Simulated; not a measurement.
# Relaxation around K on the Sb site in KSbO₃

K on the Sb site in KSbO₃, a crystal with space group R3̄: charge state −4, in a supercell of 40 atoms. The atoms were relaxed with PBEsol.

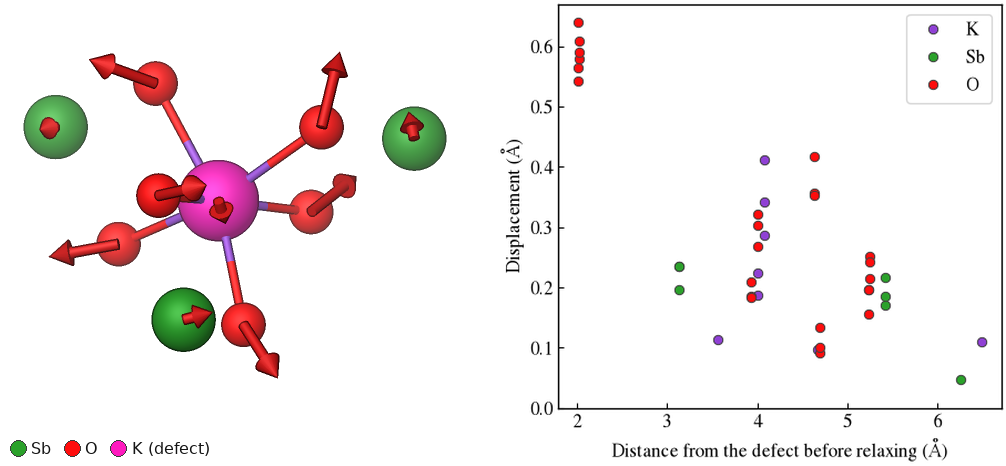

Left: the surroundings of the defect before relaxing, with arrows 2 times as long as the displacements. Right: how far each other atom moves.

The nearest neighbours of the K atom are six O. Their distance from it grows from 2.02 to 2.49 Å on average. They don't all do so alike: afterwards they lie between 2.42 and 2.57 Å away. K itself leaves the site's centre by 0.25 Å. The largest displacement of another atom is 0.64 Å; beyond 3.4 Å, half the shortest distance between a defect and its periodic image, no atom moves by more than 0.42 Å.

The run (relaxation of atoms, PBEsol, K9Sb7O24, 40 atoms, charge -4, k-mesh 1×1×1, cutoff 420 eV) took 33 s on 4 threads of Arm Neoverse V1, shared host.
